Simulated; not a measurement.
# Charge state −1 of H_O in TiO2 (Pbcn), part 2 of 2

Aim: the structure, spin and electronic states of H_O in TiO2 (Pbcn) with charge −1. The model is a cell of 96 host atoms with 1 O taken out and 1 H put in.

Plane-wave PAW DFT, r2SCAN and PBEsol; relaxation and single points of a defect supercell at fixed charge in a uniform background.

So far: The structure; Relaxation, r2SCAN.

## 2. Relaxation, r2SCAN (continued)

Level of this step: plane-wave PAW DFT, r2SCAN; relaxation of all atoms of a defect supercell at fixed charge in a uniform background; PAW set soft_1.

Step by step:

```
step  energy less that of the first step (eV)  largest force component (eV/Å)
   1                                   0.0000                          1.6302
   2                                  -1.4343                          0.9061
   3                                  -1.8622                          0.5249
   4                                  -1.9780                          0.2712
   5                                  -2.0048                          0.0773
   6                                  -2.0065                          0.0736
   7                                  -2.0122                          0.0358
   8                                  -2.0126                          0.0358
   9                                  -2.0133                          0.0149
```

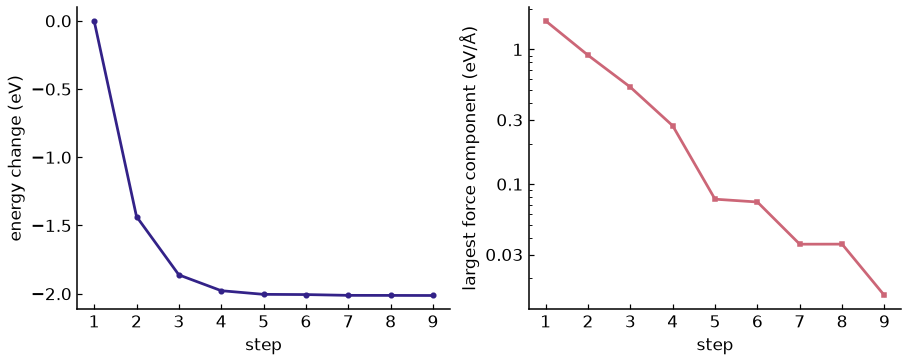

Energy and largest force along the relaxation.

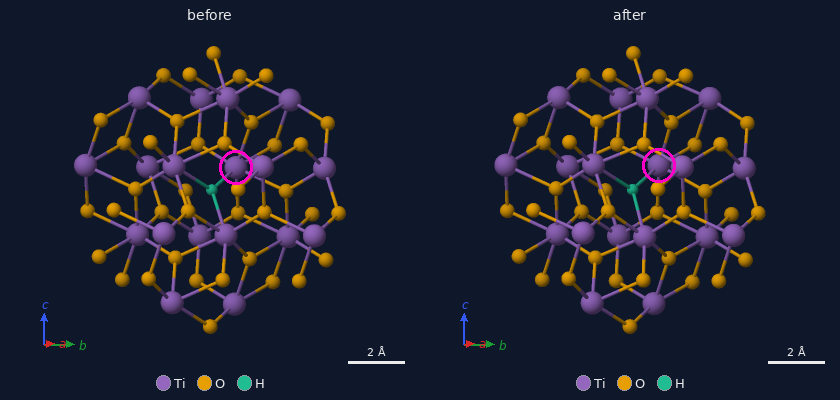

Before and after: the atoms that start within 5 Å of the centre. Ti39, which moves most, is ringed if it is among them.

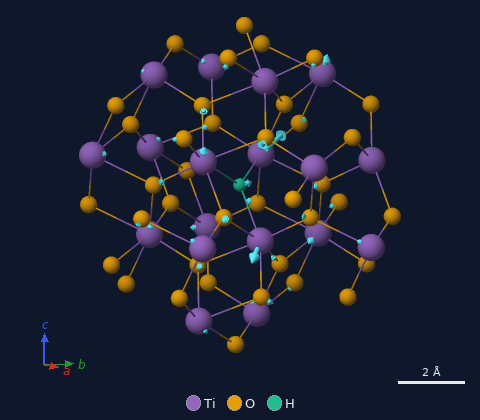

Displacements in the relaxation from the typed sites near the centre, exaggerated, the mean shift taken out; the longest in the cell stands for 0.21 Å.

The atoms that moved most (Å, from the sites as typed, ahead of the random displacement, the mean shift of all atoms taken out):

```
atom      dx      dy      dz  length
Ti39  -0.125   0.146   0.073   0.205
Ti76   0.060  -0.051  -0.066   0.103
Ti38  -0.022   0.062  -0.027   0.072
Ti75   0.035   0.040  -0.031   0.062
 O94  -0.043   0.000  -0.041   0.059
Ti37   0.027   0.001   0.053   0.059
Ti62   0.032  -0.010   0.038   0.051
Ti25   0.021  -0.030  -0.020   0.042
```

The largest force component ends at 0.0149 eV/Å, within the tolerance of 0.02 eV/Å. The energy fell by 2.01 eV, counted from the randomly displaced start.

Neighbours of H47 at the end:

```
atom  distance (Å)
Ti76         2.033
Ti39         2.048
Ti62         2.160
 O54         2.574
 O94         2.596
 O41         2.705
 O19         2.757
 O17         2.769
 O84         2.776
 O36         2.778
  O7         2.796
 O33         2.822
 O45         2.827
```

## 3. Levels and charges at this geometry

The relaxed structure is kept and the sampling changed to a 2×2×2 shifted mesh. This run also reports how far each state near the gap is spread.

The sampling is now a 2×2×2 shifted mesh.

Contents of qm1.point/input.yaml:

```yaml
crystal:
  checkpoint: "../qm1.relax.run"
  host: checkpoint
total_charge: -1
basis:
  ecutwfc: 500
  xc_grid: 2
hamiltonian:
  xc: r2scan
  pseudopotentials: { kind: paw, paw: { folder: soft_1 } }
kpoints:
  mp_grid: { grid: [2, 2, 2], shift: [0.5, 0.5, 0.5] }
scf:
  occupations: { method: fermi_dirac, width: 0.01 }
  max_iter: 80
output:
  forces: true
  eigenvalues: true
  charged_corrections:
    epsilon: [8.12, 6.56, 7.66]
    static_epsilon: [96.87, 32.6, 88.33]
    defect_position: [0.385565, 0.559081, 0.540417]
  eigenstates: { localisation: true }
  populations: true
  band_densities: [{ bands: [v1, v1] }, { bands: [c1, c1] }]
  write_density: true
  write_potential: true
  volumetric_format: npy
  elf: true
checkpoint:
  read: "../qm1.relax.run"
  write: "../qm1.point.run"
  compress: false
  write_wavefunctions: false
  write_every: 100000
```

Command:

```sh
> dft run input.yaml --threads 4 --pin off --max-ram 15073MiB --backend cpu --events-out ev --progress --plain --runs-dir out
```

Numbers of over 12 decimals in the logs are rounded to 6 here.

The program printed:

```text
[...]
crystal.checkpoint: the structure is that of <dir>, a `relax` run, at its step 9: its result, under r2scan at a charge of -1 e; 96 atoms read, 0 with a starting moment; crystal.structure_sha256 for this input is
[...]
Crystal: 96 atoms, lattice volume = 981.528 Å³
Basis set: ecut = 500 eV, 24899 PW (Γ), exchange–correlation on 144×162×144 points (8 copies of the dense FFT grid, shifted against one another)
Bands: 478, of which v1, the nominal top of the filled ones, is band 382 counted from 1 (381 counted from 0)
Symmetry: 1 space group operations
[...]
k-points: 4 of 8 (time reversal used)
[...]
Stability of the state it starts from, as read at its close in the unpolarized treatment: not read negative (Ritz values of 1 − χ₀K, real part plus size of imaginary part, from 1.1 to 1.2, by its mixing steps under no symmetry)
[...]
SCF iter  15: F=-116115.307304 eV  HF=-116115.307304 eV  |F-HF|=1.27e-8  |Δ(HF+E_count)|=   1.05e-8  Δρ=8.88e-7  dr2=1.43e-8  dr2_τ=3.59e-10  ethr=1.31e-11  ⟨swp⟩=7.0  Hψ=8951  notcnv=0
SCF 1 converged in 15 iterations: F = -116115.307304 eV  dr2 = 1.43e-8
[...]
SCF converged after 15 iterations
Free energy (F): -116115.307304 eV
[...]
Internal energy: -116115.289275 eV  (E = F + TS)
E sigma→0 (E₀):  -116115.298290 eV
Entropy (-TS):   -0.018029 eV (-0.188 meV/atom)
Fermi energy:    11.673963 eV
[...]
--- Forces (eV/Å), atoms counted from 1 ---
  atom   1  Ti    -0.03535381     0.06073409    -0.03466123
  atom   2  Ti     0.05197592     0.08567853     0.00787455
  [... 4 atoms left out ...]
  atom   7  O      0.04504044     0.01776225     0.01473428
  [... 9 atoms left out ...]
  atom  17  O     -0.01331082    -0.01322905     0.01842793
  [... 1 atom left out ...]
  atom  19  O      0.00835581    -0.00187775    -0.01425526
  [... 19 atoms left out ...]
  atom  39  Ti    -0.00401159     0.04189519    -0.03160131
  [... 1 atom left out ...]
  atom  41  O      0.01493579     0.00407467     0.03795610
  [... 5 atoms left out ...]
  atom  47  H      0.01574440    -0.02987393    -0.00882474
  [... 6 atoms left out ...]
  atom  54  O     -0.01640542    -0.01291197     0.08827469
  [... 7 atoms left out ...]
  atom  62  Ti    -0.00159355     0.02646011    -0.02958134
  [... 13 atoms left out ...]
  atom  76  Ti    -0.03972567     0.13356537    -0.01198374
  [... 17 atoms left out ...]
  atom  94  O     -0.02954582    -0.03937279    -0.01218269
  [... 2 atoms left out ...]
  max |Σ_I F_I| component: 5.75e-3 eV/Å
[...]
F Makov-Payne    = n/a  (the rows are of the electrons' constant alone; dft place-levels tells what screens the charge)
[...]
--- Band table (eV) ---
[...]
[... further k-points left out ...]
--- Löwdin populations: 96 sites ---
  site symbol       q [e]
     0     Ti     10.5349
     1     Ti     10.5300
  [... 4 atoms left out ...]
     6      O      6.7200
  [... 9 atoms left out ...]
    16      O      6.7232
  [... 1 atom left out ...]
    18      O      6.7169
  [... 19 atoms left out ...]
    38     Ti     10.5824
  [... 1 atom left out ...]
    40      O      6.7186
  [... 5 atoms left out ...]
    46      H      1.3945
  [... 6 atoms left out ...]
    53      O      6.7256
  [... 7 atoms left out ...]
    61     Ti     10.5764
  [... 13 atoms left out ...]
    75     Ti     10.5914
  [... 17 atoms left out ...]
    93      O      6.7265
  [... 2 atoms left out ...]
  spilling = 0.003234 (of n_electrons = 764.000000)
--- Band densities, each state counted as filled ---
  window                                       electrons  max residual (eV)  cut levels
  bands: [v1, v1]                               2.000000             1.5e-9           0
  bands: [c1, c1]                               2.000000             1.6e-7           0
```

It took 5.8 min on 4 threads of Arm Neoverse V2, shared host; peak memory 9.4 GiB.

Under r2SCAN at a 2×2×2 shifted mesh the largest force component on this structure is 0.13 eV/Å, so it isn't at rest in these settings.

States next to the filling edge at the first k-point, on the run's own zero (eigenstates.tsv). The participation number counts the atoms that a state is spread over, of 96; bands count from 0.

```
spin  band  energy (eV)  occupation  participation  largest share on  share
both   376        8.277        2.00           44.5               O33   0.07
both   377        8.289        2.00           49.8               O35   0.04
both   378        8.302        2.00           38.8               O30   0.08
both   379        8.370        2.00           26.6               H47   0.13
both   380        8.392        2.00           60.9               H47   0.03
both   381       11.632        1.97           33.0              Ti39   0.07
both   382       11.713        0.04           35.3              Ti73   0.05
both   383       11.720        0.02           32.5              Ti74   0.06
both   384       11.730        0.01           39.3              Ti75   0.05
both   385       11.747        0.00           38.7              Ti15   0.06
both   386       11.776        0.00           40.4              Ti49   0.05
```

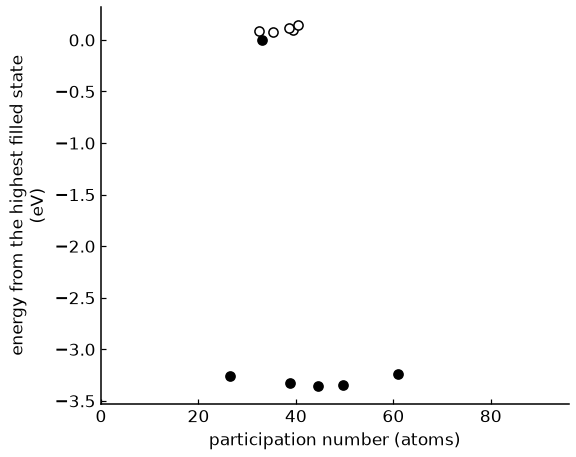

States next to the filling edge at the first k-point: energy against spread. Filled marks are occupied, open marks empty.

Löwdin populations of the atoms near the centre, and their excess over far atoms of the same element, which can also hold differences between inequivalent host sites (the log counts sites from 0):

```
atom  distance from the centre (Å)  electrons  excess
 H47                          0.04      1.395       -
Ti76                          2.03     10.591   0.065
Ti39                          2.07     10.582   0.056
Ti62                          2.14     10.576   0.050
 O54                          2.56      6.726   0.009
 O94                          2.61      6.726   0.010
 O17                          2.73      6.723   0.007
 O41                          2.74      6.719   0.002
```

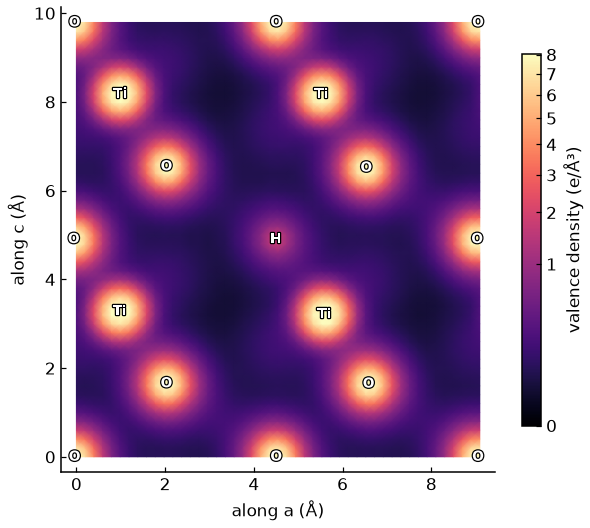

Valence density in the ac plane at fractional y = 0.559, through the centre, with atoms of Ti and O and H within 0.45 Å of it. It is the smooth field of the valence electrons, not physical close to the nuclei. The colour scale is stretched toward low values.

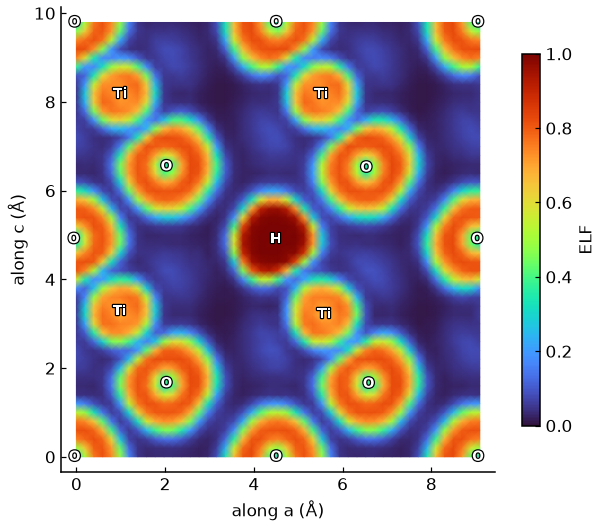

ELF in the ac plane at fractional y = 0.559, through the centre, with atoms of Ti and O and H within 0.45 Å of it. It is the smooth field of the valence electrons, not physical close to the nuclei.

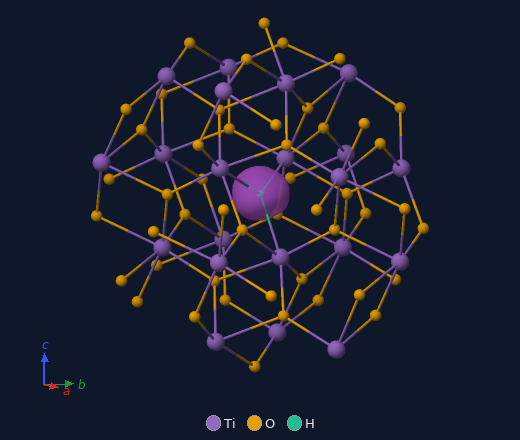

Surface of ELF = 0.85. Atoms within 5.5 Å of the centre are drawn.

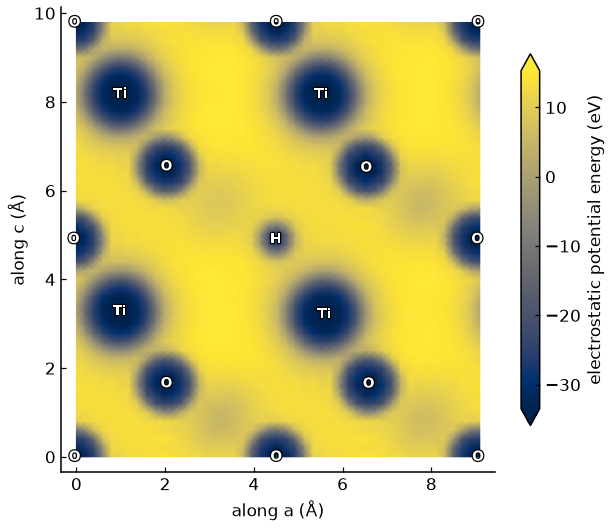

Electrostatic potential energy in the ac plane at fractional y = 0.559, through the centre, with atoms of Ti and O and H within 0.45 Å of it. With pseudopotentials it is smooth inside the atoms' cores, unlike the true potential.

## 4. Single point on the relaxed structure, PBEsol

PBEsol on the same structure is run to see how far the result rests on the functional, though not on the errors that semilocal functionals share; the sampling changes too, to one point at (¼, ¼, ¼), so differences hold both changes. This run also reports how far each state near the gap is spread.

The sampling is now one point at (¼, ¼, ¼).

Contents of qm1.pbesol/input.yaml:

```yaml
crystal:
  checkpoint: "../qm1.relax.run"
  host: checkpoint
total_charge: -1
basis:
  ecutwfc: 420
  xc_grid: 2
hamiltonian:
  xc: pbesol
  pseudopotentials: { kind: paw, paw: { folder: soft_1 }, xc_functional: pbe }
kpoints:
  mp_grid: { grid: [1, 1, 1], shift: [0.25, 0.25, 0.25] }
scf:
  occupations: { method: fermi_dirac, width: 0.01 }
  max_iter: 80
output:
  forces: true
  eigenvalues: true
  charged_corrections:
    epsilon: [8.12, 6.56, 7.66]
    static_epsilon: [96.87, 32.6, 88.33]
    defect_position: [0.385565, 0.559081, 0.540417]
  eigenstates: { localisation: true }
  populations: true
  band_densities: [{ bands: [v1, v1] }, { bands: [c1, c1] }]
  write_density: true
  write_potential: true
  volumetric_format: npy
  elf: true
checkpoint:
  write: "../qm1.pbesol.run"
  compress: false
  write_wavefunctions: false
  write_every: 100000
```

The program printed:

```text
[...]
Crystal: 96 atoms, lattice volume = 981.528 Å³
Basis set: ecut = 420 eV, 19195 PW (Γ), exchange–correlation on 128×150×144 points (8 copies of the dense FFT grid, shifted against one another)
Bands: 478, of which v1, the nominal top of the filled ones, is band 382 counted from 1 (381 counted from 0)
Symmetry: 1 space group operations
[...]
k-points: 1
[...]
SCF iter   1: F=—  HF=-114638.414377 eV  |F-HF|=—  |Δ(HF+E_count)|=         —  Δρ=5.67e-2  dr2=3.91e1  ethr=3.10e-3  ⟨swp⟩=4.0  Hψ=1455  notcnv=0  defer=3
[...]
SCF iter  11: F=-114636.046927 eV  HF=-114636.046927 eV  |F-HF|=4.58e-9  |Δ(HF+E_count)|=   3.66e-8  Δρ=1.10e-6  dr2=1.44e-8  ethr=1.31e-11  ⟨swp⟩=14.0  Hψ=2887  notcnv=0
SCF 1 converged in 11 iterations: F = -114636.046927 eV  dr2 = 1.44e-8
[...]
SCF converged after 11 iterations
Free energy (F): -114636.046927 eV
[...]
max |Σ_I F_I| component: 1.32e-5 eV/Å
[...]
--- Band table (eV) ---
[...]
--- Löwdin populations: 96 sites ---
  site symbol       q [e]
     0     Ti     10.6504
     1     Ti     10.6443
[...]
6      O      6.6601
[...]
16      O      6.6639
  [... 1 atom left out ...]
    18      O      6.6586
[...]
38     Ti     10.6982
  [... 1 atom left out ...]
    40      O      6.6591
[...]
46      H      1.3557
[...]
53      O      6.6664
  [... 7 atoms left out ...]
    61     Ti     10.6916
  [... 13 atoms left out ...]
    75     Ti     10.7023
  [... 17 atoms left out ...]
    93      O      6.6667
  [... 2 atoms left out ...]
  spilling = 0.003309 (of n_electrons = 764.000000)
--- Band densities, each state counted as filled ---
  window                                       electrons  max residual (eV)  cut levels
  bands: [v1, v1]                               2.000000            8.7e-10           0
  bands: [c1, c1]                               2.000000             2.7e-8           0
[key lines of the parts left out:]
Fermi energy:    11.509417 eV
```

Run time: 64 s. Hardware: 4 threads; peak memory 2.5 GiB; 3.9 min of CPU time.

Under PBEsol at one point at (¼, ¼, ¼) the largest force component on this structure is 0.14 eV/Å, so it isn't at rest in these settings.

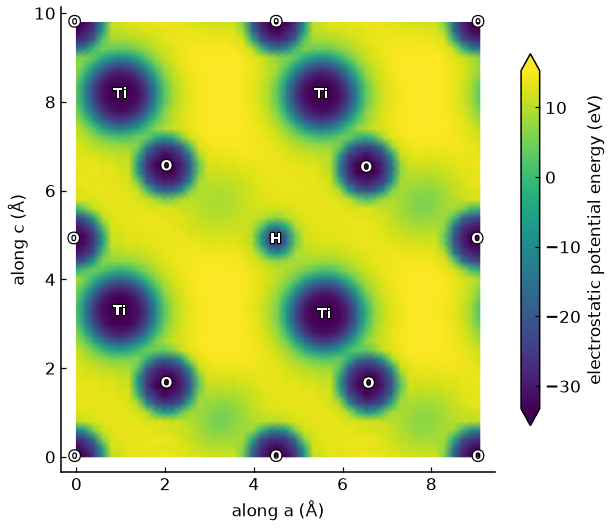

Electrostatic potential energy in the ac plane at fractional y = 0.559, through the centre, with atoms of Ti and O and H within 0.45 Å of it. With pseudopotentials it is smooth inside the atoms' cores, unlike the true potential.

From the caveats of place-levels on the r2SCAN run of this state at a 2×2×2 shifted mesh, each cut to its opening words:

- charge −1: it parts from the run at its places by a charge that spreads by about 4.1 Å along one vector (1.7 Å or more is wide), by its potential at epsilon [8.12, 6.56, [...]

## 5. Summary of results

```yaml
charge: −1
total_moment: none, the run has no spin polarisation
energy_over_the_lowest_state_of_this_charge_uncorrected: 0.12 eV
energy_gained_in_the_first_finished_relaxation_of_this_state_as_set_up: 2.01 eV, from the randomly displaced start
largest_displacement_from_the_ideal_sites_r2scan: 0.21 Å
neighbours_of_h47_r2scan: Ti 2.03, Ti 2.05, Ti 2.16, O 2.57, O 2.60, O 2.70, O 2.76 Å
move_of_h47_off_its_site: 0.04 Å
states_at_the_filling_edge_r2scan_2x2x2_shifted_mesh: filled in part
states_at_the_filling_edge_pbesol_one_point_at: filled in part
```

What this shows: At charge −1 the cell relaxes by 2.01 eV from its start (a figure that depends in part on that start) in its first finished relaxation; after the last one (r2SCAN) atoms stand up to 0.21 Å from the ideal sites. place-levels (r2SCAN) holds charge −1 at 2 μB (lowest) and 0 μB (0.11 eV over the lowest), and puts (0/−1) at 3.02 eV (no change of the lowest state) above the valence top, with a gap of 3.05 eV. Another run of this charge, with another spin or start, lies 0.12 eV lower under r2SCAN at a 2×2×2 shifted mesh, a margin that sampling or further relaxation can turn. The energy fell by 2.013 eV from the randomly displaced start; against the sites as typed, Ti39 ends farthest off, by 0.21 Å, once the mean shift is taken out. Under r2SCAN at a 2×2×2 shifted mesh the largest force component on this structure is 0.13 eV/Å, so it isn't at rest in these settings. Under r2SCAN at a 2×2×2 shifted mesh, some levels at the filling edge are filled in part, under a smearing of 0.01 eV. Under PBEsol at one point at (¼, ¼, ¼), some levels at the filling edge are filled in part, under a smearing of 0.01 eV. Under PBEsol at one point at (¼, ¼, ¼), the place-levels run that reads this state adds a band-filling term of -0.04 eV, which it does where it finds carriers beyond a band edge of the host. What this leaves open (r2SCAN results): r2SCAN makes the gap too small and tends to spread out bound carriers; force components of up to 0.13 eV/Å remain in a run at the final settings.

[Logs are printed without paths, hosts, clocks, repeated set-up lines and the standing remarks that a program may print on its own settings, such as how far it seeks lower states.]

[Hosts, paths, dates, database ids (printed as entryN), source tags and the programs' standing remarks are cut or masked in the printed files.]

[A defect's name tells the site on which it was built; relaxed atoms can leave that site.]

[For some hosts the program warned that the k-mesh of the response run may be too coarse for force constants and the static dielectric constant; such warnings are not shown here.]
